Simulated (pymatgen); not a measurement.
# The Debye–Waller factor in a powder pattern: HBr

HBr, orthorhombic, space group P2₁2₁2₁ (No. 19); a = 5.848 Å, b = 6.033 Å and c = 6.254 Å (computed by DFT). The lines were computed for X-rays of 0.4959 Å by kinematic theory, once with the atoms at rest and then with B factors that average 1.23 Å², 2.46 Å² and 4.92 Å². Each pattern is scaled to its strongest line; the right panel compares each line with its height for atoms at rest, relative to the line at the lowest angle.

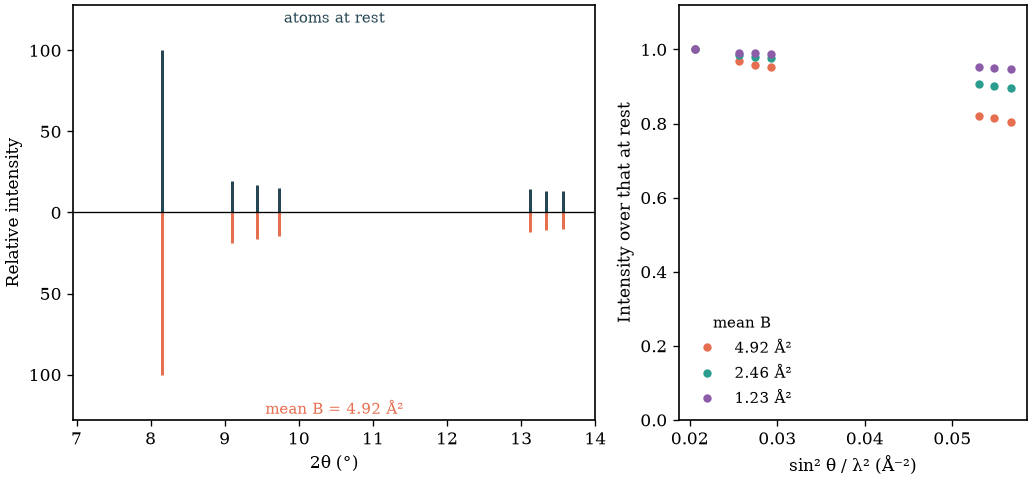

Thermal motion leaves every line where it is and weakens it by exp(−2B sin² θ/λ²), the more the higher the angle. (220) at 13.57°, the line at the highest angle that all runs share, keeps 80 % of its intensity when B averages 4.92 Å², measured against (111) at 8.16°. The formula with that mean B gives 70 %. The difference comes from the atoms' unlike B factors, which weigh differently in each line. The structure is taken as given: this run doesn't tell whether it is the form that the compound takes at room conditions.

Wall times of the underlying runs (pymatgen, X-ray powder pattern, HBr): 4 runs, 1.4 to 1.6 s each, on 1 thread of Arm Neoverse V2, shared host.
